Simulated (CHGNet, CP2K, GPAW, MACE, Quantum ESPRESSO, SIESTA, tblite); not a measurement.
**Running TiSi2(101) slab (72 atoms) with GPAW**

How do the settings of GPAW change the result for TiSi2(101) slab (72 atoms)? A plane-wave run serves as the yardstick.

Calculated with GPAW 26.7.0; the method is named at each step.

The database entry behind the starting cell is an old determination (1939), so it need not match the best structure at ambient conditions.

### Step 1. Starting point

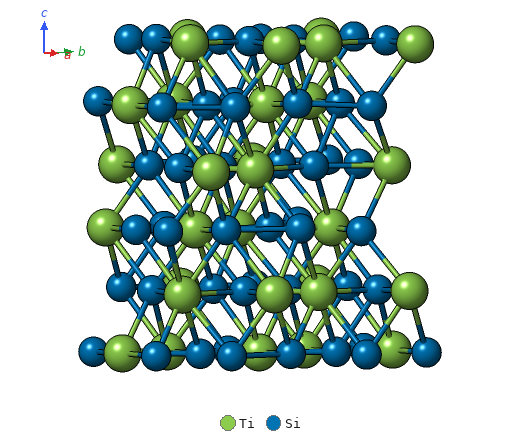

The cell as given, from the side, with the c axis up (titanium green, silicon blue). Some periodic images of atoms are drawn too.

The cell holds 72 atoms: 24 Ti and 48 Si. Its edges and angles: a = 8.236 Å, b = 9.768 Å, c = 24.411 Å, α = 90.0°, β = 90.0°, γ = 90.0°. It derives from TiSi2 (Fddd (measured, COD)). Fddd (COD entry) TiSi2 (cell 4.773, 8.236, 8.523, 90, 90, 90), (101) slab of 3 repeat layers, 1 x 1 surface cells, 14 Å of vacuum; atoms within 3.5 Å of the bottom held; every coordinate displaced by a Gaussian of 0.03 Å. Then every atom was moved at random, 0.02 Å r.m.s. a Cartesian component. Vacuum lies along c.

The yardstick, on the same geometry:

| Quantity | Value |
| --- | --- |
| method | Kohn-Sham DFT, PBE, SSSP efficiency 1.3.0 pseudopotentials, plane waves (Quantum ESPRESSO 7.5); sssp-pbe-1.3.0-efficiency, cutoffs 45/360 Ry, Γ point |
| r.m.s. force component | 0.4693 eV/Å |
| longest force | 2.126 eV/Å |
| time | 5.7 min on 4 MPI ranks of Arm Neoverse V2, shared host |
| CPU time | 23 min |

### Step 2. PBE, LCAO sz(dzp), h 0.2 Å

Method: Kohn-Sham DFT, PBE, PAW, atomic orbitals (sz(dzp)).

Input file run.py:

```python
import numpy as np
from ase.io import read
from gpaw import GPAW, FermiDirac

atoms = read("structure.xyz")
atoms.calc = GPAW(
    mode="lcao",
    basis="sz(dzp)",
    h=0.2,
    xc="PBE",
    kpts={"size": (1, 1, 1), "gamma": True},
    occupations=FermiDirac(0.05),
    maxiter=200,
    symmetry={"point_group": False},
    txt="gpaw.txt",
)
energy = atoms.get_potential_energy(force_consistent=True)
forces = atoms.get_forces()
print(f"energy {energy:.6f} eV")
print("forces (eV/A)")
for i, (a, f) in enumerate(zip(atoms, forces)):
    print(f"{i:4d} {a.symbol:2s} {f[0]:10.5f} {f[1]:10.5f} {f[2]:10.5f}")
print(f"Fermi level {atoms.calc.get_fermi_level():.4f} eV")
for k in range(len(atoms.calc.get_ibz_k_points())):
    for s in range(atoms.calc.get_number_of_spins()):
        e = atoms.calc.get_eigenvalues(kpt=k, spin=s)
        n = np.searchsorted(e, atoms.calc.get_fermi_level())
        print(f"k {k} spin {s} levels about the Fermi level:", np.round(e[max(n - 6, 0):n], 4).tolist(), "|", np.round(e[n:n + 6], 4).tolist())
```

Input file structure.xyz:

```xyz
72
Lattice="8.23600 0.00000 0.00000 0.00000 9.76847 0.00000 0.00000 0.00000 24.41112" Properties=species:S:1:pos:R:3 pbc="T T T"
Ti 2.04788 2.42151 6.99379
Ti 6.16934 1.27586 9.02919
Ti 2.07868 7.36220 6.98939
Ti 6.14850 6.19819 9.05848
Ti 0.03385 8.61003 9.12683
Ti 4.05607 9.74131 7.01991
Ti 0.00239 3.74719 9.07337
Ti 4.08794 4.89576 6.99159
Si 4.76650 2.49116 6.99525
Si 3.43425 1.29803 9.09241
Si 4.84763 7.37119 7.00257
Si 3.45467 6.21275 9.05164
Si 5.44762 8.62507 9.08680
Si 6.86380 0.03849 7.01234
Si 5.48724 3.78167 9.09387
Si 6.89254 4.88746 7.03187
Si 0.68145 6.15716 9.12976
Si 7.61591 7.33153 6.99769
Si 0.70154 1.31181 9.11780
Si 7.57144 2.47934 7.00404
Si 1.37772 4.89811 6.96547
Si 2.72266 3.81332 9.08924
Si 1.36396 0.03565 6.98939
Si 2.71541 8.65272 9.12292
Ti 2.05620 0.19224 11.16369
Ti 6.18128 8.83890 13.26159
Ti 2.07663 4.95711 11.08436
Ti 6.22114 3.88092 13.18200
Ti 0.04299 6.31766 13.22839
Ti 4.17870 7.47640 11.14026
Ti 8.20075 1.47064 13.19299
Ti 4.16165 2.56461 11.12732
Si 4.80324 0.16079 11.17028
Si 3.43779 8.75636 13.22839
Si 4.71980 5.01836 11.19592
Si 3.41638 3.83813 13.18396
Si 5.50445 6.29685 13.25670
Si 6.87558 7.44348 11.10145
Si 5.49778 1.42883 13.24523
Si 6.83539 2.57614 11.19616
Si 0.73531 3.89733 13.31944
Si 7.56584 4.95388 11.24181
Si 0.64875 8.80344 13.27794
Si 7.56477 0.17417 11.20031
Si 1.34807 2.59392 11.16101
Si 2.78962 1.44866 13.24840
Si 1.40391 7.40958 11.24254
Si 2.66830 6.27292 13.23620
Ti 2.01642 7.56568 15.30406
Ti 6.20830 6.35595 17.36802
Ti 2.07803 2.65448 15.36314
Ti 6.18244 1.54693 17.43540
Ti 0.03204 3.98456 17.38389
Ti 4.15704 5.13665 15.28844
Ti 8.21467 8.83832 17.36949
Ti 4.06760 0.25945 15.31529
[... 12 atom lines left out ...]
Si 1.39485 0.19771 15.36265
Si 2.68205 8.90035 17.45639
Si 1.30178 5.12493 15.26183
Si 2.76828 4.02744 17.41904
```

Run with:

```
$ OMP_NUM_THREADS=1 python run.py > output.txt
```

Output:

```text
energy -383.838315 eV
forces (eV/A)
   0 Ti   -0.10850    0.90803   -0.39899
   1 Ti   -0.29779    1.14221    1.03994
   2 Ti   -0.33071    0.09368   -0.21454
   3 Ti    0.30653    0.26014    0.26582
   4 Ti   -0.28594    0.72997   -0.23590
   5 Ti    0.70537    1.02712   -0.86969
   6 Ti    0.20062    0.32350    0.44645
   7 Ti    0.64489    0.67446   -0.70954
   8 Si   -0.04925   -0.40504   -1.00898
   9 Si   -0.13500    0.51348   -0.15563
  10 Si   -0.26855   -0.35282   -1.34724
  11 Si   -0.18019    0.25862    0.12958
  12 Si    0.34423    0.06105   -0.08952
  13 Si   -0.25681   -0.62247   -1.61002
  14 Si    0.00569   -0.67874   -0.02580
  15 Si   -0.52817   -0.04975   -1.67926
  16 Si    0.12137    0.17123   -0.40704
  17 Si    0.20613    0.06818   -1.27530
  18 Si   -0.08405   -0.23775   -0.43387
  19 Si    0.31073   -0.30112   -1.53861
  20 Si   -0.01388    0.10698   -0.89959
  21 Si    0.32226   -0.97020   -0.91487
  22 Si   -0.19182   -0.36293   -0.87420
  23 Si    0.11721   -0.21517   -0.12538
[...]
64 Si    0.01842   -1.07162    1.29245
  65 Si    0.46078    0.59218   -0.15480
  66 Si    0.12900    0.80544    1.38558
  67 Si   -0.00766    0.22995   -0.13993
  68 Si   -0.42667    0.94739   -0.18729
  69 Si   -0.24136   -0.89201    1.09520
  70 Si    0.83287    0.06175    1.10978
  71 Si   -0.18045   -0.43147    1.09008
Fermi level 3.2352 eV
k 0 spin 0 levels about the Fermi level: [2.9767, 3.028, 3.0924, 3.1304, 3.1655, 3.2134] | [3.2565, 3.2602, 3.5281, 3.5693, 3.6249, 3.6745]
```

gpaw.txt:

```text
Input parameters:
  mode=LCAO(),
  basis={'default': 'sz(dzp)'},
  h=0.2,
  kpts=MonkhorstPack(size=(1, 1, 1), gamma=True),
  maxiter=200,
  occupations=Occupations(name='fermi-dirac', width=0.05, fixmagmom=False),
  symmetry=Symmetry(point_group=False),
  xc=XC(name='PBE')
Unit cell  # Å
| periodic |        x |        y |         z |   lengths |    angles |
|----------|----------|----------|-----------|-----------|-----------|
|      yes | 8.236000 | 0.000000 |  0.000000 |  8.236000 | 90.000000 |
|      yes | 0.000000 | 9.768470 |  0.000000 |  9.768470 | 90.000000 |
|      yes | 0.000000 | 0.000000 | 24.411120 | 24.411120 | 90.000000 |
Number of symmetries: 1
Symmetry operations  # r_c * U_cc + t_c -> r_c
|   | kind |            matrix            |
|---|------|------------------------------|
| 0 |  E   |  1, 0, 0,  0, 1, 0,  0, 0, 1 |
BZ-sampling:
  Number of BZ points: 1
  Number of IBZ points: 1
  Monkhorst-Pack size: [1, 1, 1]
  Monkhorst-Pack shift: [0, 0, 0]
[... lines left out ...]
  Fermi-Dirac:
[... lines left out ...]
xc functional:
  name: PBE with 2 nearest neighbor stencil
interpolation: tri-quintic # 5. degree polynomial
convergence criteria:
- Maximum [total energy] change in last 3 cyles: 0.0005 eV / valence electron
- Maximum integral of absolute [dens]ity change: 0.0001 electrons / valence electron
- Maximum integral of absolute [eigenst]ate change: 4e-08 eV^2 / valence electron
maximum number of iterations: 200
SCF iterations
|iter     |      energy | eigst |  dens |
|---------|-------------|-------|-------|
|iter:   1| -388.390182 |      c|       |
|iter:   2| -386.529987 |      c| -1.25 |
|iter:   3| -385.885749 |      c| -1.32 |
|iter:   4| -385.095876 |      c| -1.36 |
|iter:   5| -396.962419 |      c| -1.45 |
|iter:   6| -384.196663 |      c| -1.20 |
|iter:   7| -383.802956 |      c| -1.73 |
|iter:   8| -383.714377 |      c| -2.03 |
|iter:   9| -383.717720c|      c| -2.23 |
|iter:  10| -383.757293c|      c| -2.31 |
|iter:  11| -383.730284c|      c| -2.23 |
[...]
|iter:  19| -383.678092c|      c| -3.73 |
|iter:  20| -383.677706c|      c| -3.79 |
|iter:  21| -383.677727c|      c| -4.14c|
Converged in 21 steps
Energy contributions relative to reference atoms: (reference = -935920.866771)
Energy contributions:
  Kinetic:        1104.292398
  Coulomb:        -912.304561
  Zero:              2.749519
  External:          0.000000
  Xc:             -578.254494
  Entropy:          -0.321177
  Spinorbit:         0.000000
  ----------------------------
  Free energy:    -383.838315
  Extrapolated:   -383.677727
dipole moment: (-48.429406, -98.918074, -0.045742)  # |e|*Ang
Fermi level: 3.235
Eigenvalues  # (at kpt = [0.000, 0.000, 0.000])
| band index |      eig [eV] | occ [0-2] |
|------------|---------------|-----------|
|          0 |       -53.490 |     2.000 |
|        ... |               |           |
|        232 |         2.658 |     2.000 |
|        233 |         2.818 |     2.000 |
[...]
|        247 |         3.867 |     0.000 |
|        ... |               |           |
|        291 |         5.720 |     0.000 |
Gap: 0.043 eV
Transition (v -> c):
  (s=0, k=0, n=239, [0.00, 0.00, 0.00]) -> (s=0, k=0, n=240, [0.00, 0.00, 0.00])
No difference between direct/indirect transitions
```

Hardware: 1 thread of Arm Neoverse V2, shared host.

Banners, paths, timers and routine set-up lines are dropped from the logs unmarked, and long logs keep their key lines alone; longer cuts are marked.

Compared with the plane-wave run:

| Quantity | Value |
| --- | --- |
| r.m.s. force component | 0.6514 eV/Å |
| r.m.s. difference of force components | 378.7 meV/Å |
| longest difference of force vectors | 1534 meV/Å |
| force difference over r.m.s. force | 80.7 % |
| slope of forces against the reference's | 1.138 |
| correlation of force components | 0.8197 |
| spacing of highest filled and lowest empty level | 0.0431 eV |

This is a coarse setting, run to see what it loses.

Length of the force difference by element (eV/Å):

```tsv
element	atoms	mean	most
Si	48	0.60	1.5
Ti	24	0.28	0.43
```

Levels nearest the highest filled one (eV from it): -0.24, -0.19, -0.12, -0.08, -0.05, 0.00, 0.04, 0.05, 0.31, 0.36, 0.41, 0.46.

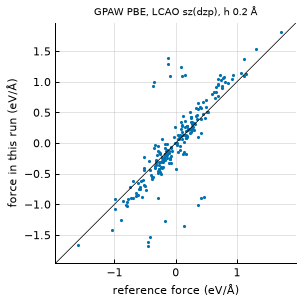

Force components against those of the reference; the line marks equality.

A closer look about Ti27, which bears the longest force among the free atoms: 11 atoms, nearest first, numbered in the order of the input, with positions taken from that point.

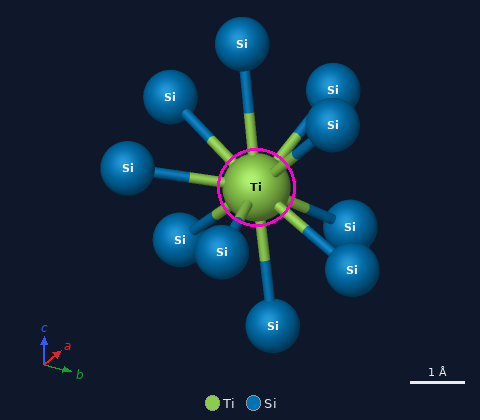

The atoms of the table, within 2.8 Å (arrows a, b, c point along x, y, z); some may hide others; the central atom is ringed.

```tsv
atom	x	y	z	distance (Å)	Fx	Fy	Fz (eV/Å)
Ti27	0.00	0.00	0.00	0.00	-0.75	1.10	1.82
Si22	0.65	-1.14	-2.00	2.39	0.32	-0.97	-0.91
Si45	-0.73	-2.36	0.08	2.47	0.14	-0.06	0.30
Si47	-0.67	2.45	0.16	2.55	-0.26	0.83	-0.55
Si48	0.59	1.32	2.15	2.59	1.08	0.27	-0.19
Si35	2.64	0.06	0.11	2.65	1.11	0.28	-0.18
Si17	-1.40	1.20	-1.95	2.68	0.12	0.17	-0.41
Si36	1.34	-1.12	2.10	2.73	0.27	0.43	0.55
Si42	-2.75	0.00	0.16	2.75	-0.03	0.57	-0.76
Si12	1.38	1.26	-2.03	2.76	-0.18	0.26	0.13
Si41	-1.34	-1.06	2.24	2.81	-0.31	-0.88	-1.26
```

Atoms are counted from 1 here, from 0 in the log.

Forces lie 81 % from the reference's.

### Step 3. PBE, LCAO dzp, h 0.2 Å, other mixer settings

Method: Kohn-Sham DFT, PBE, PAW, atomic orbitals (dzp).

Changes to run.py since step 2:

```diff
@@ -2,3 +2,3 @@
 from ase.io import read
-from gpaw import GPAW, FermiDirac
+from gpaw import GPAW, FermiDirac, Mixer
 
@@ -7,3 +7,3 @@
     mode="lcao",
-    basis="sz(dzp)",
+    basis="dzp",
     h=0.2,
@@ -12,2 +12,3 @@
     occupations=FermiDirac(0.05),
+    mixer=Mixer(0.03, 7, 100),
     maxiter=200,
```

structure.xyz is that of step 2.

Output:

```text
energy -432.260590 eV
forces (eV/A)
   0 Ti    0.10066    0.71636   -0.30399
   1 Ti   -0.20562    1.11283    0.72204
   2 Ti   -0.10807   -0.04490   -0.13706
   3 Ti    0.35917    0.27122   -0.01028
   4 Ti   -0.35310    0.67181   -0.52598
   5 Ti    0.46786    0.80782   -0.73568
   6 Ti    0.15752    0.28708    0.13504
   7 Ti    0.39301    0.46253   -0.58143
   8 Si    0.08658   -0.37541    0.22150
   9 Si   -0.16106    0.26555   -0.25364
  10 Si   -0.07234   -0.29602   -0.02699
  11 Si   -0.17573    0.16738    0.05732
[...]
67 Si   -0.02645    0.20055    0.00859
  68 Si   -0.29464    0.74091    0.10946
  69 Si   -0.21922   -0.33767    0.00283
  70 Si    0.65937    0.03786    0.99378
  71 Si   -0.17395   -0.02129    0.18665
Fermi level 3.0990 eV
k 0 spin 0 levels about the Fermi level: [2.816, 2.8954, 2.9217, 2.9338, 3.0232, 3.0578] | [3.1418, 3.152, 3.3257, 3.4243, 3.4546, 3.4958]
```

gpaw.txt:

```text
Input parameters:
  mode=LCAO(),
  basis={'default': 'dzp'},
  h=0.2,
  kpts=MonkhorstPack(size=(1, 1, 1), gamma=True),
  maxiter=200,
  mixer=Pulay(name='pulay', nmaxold=7, beta=0.03, weight=100, sigma=0.015, g_ss=None),
  occupations=Occupations(name='fermi-dirac', width=0.05, fixmagmom=False),
[... lines left out ...]
  Fermi-Dirac:
[... lines left out ...]
convergence criteria:
- Maximum [total energy] change in last 3 cyles: 0.0005 eV / valence electron
[... lines left out ...]
Converged in 27 steps
[... lines left out ...]
  Free energy:    -432.260590
[... lines left out ...]
Fermi level: 3.099
[... lines left out ...]
|          0 |       -53.705 |     2.000 |
|        ... |               |           |
|        232 |         2.640 |     2.000 |
|        233 |         2.702 |     1.999 |
[...]
|        247 |         3.691 |     0.000 |
|        ... |               |           |
|        291 |         5.590 |     0.000 |
Gap: 0.084 eV
Transition (v -> c):
  (s=0, k=0, n=239, [0.00, 0.00, 0.00]) -> (s=0, k=0, n=240, [0.00, 0.00, 0.00])
No difference between direct/indirect transitions
```

Hardware: 1 thread.

Compared with the plane-wave run:

- r.m.s. force component: 0.4926 eV/Å
- r.m.s. difference of force components: 44.91 meV/Å
- longest difference of force vectors: 161.4 meV/Å
- force difference over r.m.s. force: 9.57 %
- slope of forces against the reference's: 1.046
- correlation of force components: 0.9968
- spacing of highest filled and lowest empty level: 0.084 eV

Against the first run (81 %), the force difference from the reference is 9.6 %.

### Step 4. The ladder

Differences are against the plane-wave reference, forces as r.m.s. over components; share is that over the reference's r.m.s. force, slope the least-squares factor from reference forces to these. Total energies of different programs have different zeros and aren't compared.

```tsv
run	Δ force, r.m.s. (meV/Å)	share (%)	slope	cores	CPU time	memory (GiB)
reference	-	-	-	4	23 min	5.1
GPAW PBE, LCAO sz(dzp), h 0.2 Å (coarse)	379	80.7	1.138	1	-	-
GPAW PBE, LCAO dzp, h 0.2 Å, other mixer settings	44.9	9.57	1.046	1	-	-
```

Rows marked coarse were listed beforehand as settings not expected to be converged; some can still land near the reference.

CPU time is summed over cores on a shared host, where runs went side by side, so it is rough. Memory under MPI is the largest rank's times the ranks.

A second geometry, displaced anew (every atom was moved at random, 0.06 Å r.m.s. a Cartesian component), gives an energy difference that all programs can be tested on. The reference puts it at 33.88 meV/atom.

```tsv
run	energy less the first geometry's (meV/atom)	error (meV/atom)	force share at the second geometry (%)
GPAW PBE, LCAO sz(dzp), h 0.2 Å	41.54	7.66	53.6
GPAW PBE, LCAO dzp, h 0.2 Å, other mixer settings	35.44	1.56	7.03
```

Further runs of this program without a result: GPAW PBE, LCAO dzp, h 0.2 Å (cut off at its time limit).

### Step 5. What came out

| Property | Result |
| --- | --- |
| nearest in forces | GPAW PBE, LCAO dzp, h 0.2 Å, other mixer settings, 9.6 % |

In words: The PBE run in local orbitals, coarse settings apart, differs by 9.6 % (GPAW PBE, LCAO dzp, h 0.2 Å, other mixer settings); basis, grid and potentials can all enter. Runs with settings chosen to be coarse differ by 81 % (GPAW PBE, LCAO sz(dzp), h 0.2 Å), their programs' other errors included, too far off to be of use. The energy difference between the two geometries, 33.9 meV/atom in the reference, is met best by GPAW PBE, LCAO dzp, h 0.2 Å, other mixer settings (+1.56) and worst by GPAW PBE, LCAO sz(dzp), h 0.2 Å (coarse) (+7.66). The electronic-structure runs sample only Γ, in a cell whose shortest periodic width is 8 Å, which is coarse for a cell with partly filled levels.

[Also dropped from logs without a mark: logging warnings of Python, and SIESTA's first energy breakdown and zero terms.]

[Logs are printed without paths, hosts, clocks, repeated set-up lines and the standing remarks that a program may print on its own settings, such as how far it seeks lower states.]

[Hosts, paths, dates, database ids (printed as entryN), source tags and the programs' standing remarks are cut or masked in the printed files.]
